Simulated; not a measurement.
# Phonon dispersion of Cu₃Au

Auricupride (Cu₃Au) in the cubic space group Pm3̄m; a = 3.783 Å. The phonons were computed with PBE from force constants that density-functional perturbation theory gave on 3 × 3 × 3 wavevectors (a plane-wave cutoff of 420 eV and 9 × 9 × 9 k-points), at the computed lattice constants. The density of states beside it is slightly smoothed.

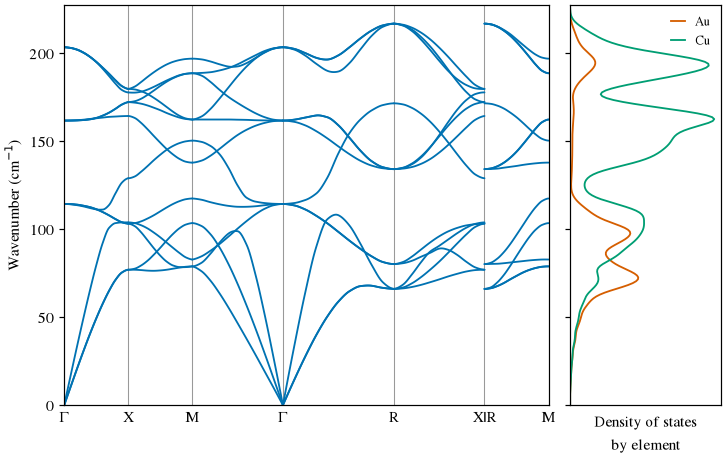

With four atoms in the primitive cell there are 12 branches, three of them acoustic. The top of the dispersion is 217 cm⁻¹, reached at R. Half of the modes lie below 144 cm⁻¹.

Run time: 11 min on 4 threads of Intel Xeon 6975P-C (Granite Rapids), shared host (DFPT phonons and electron-phonon coupling, PBE, Cu3Au, 4 atoms, k-mesh 9×9×9, cutoff 420 eV, q-mesh 3×3×3, dense mesh 12×12×12).
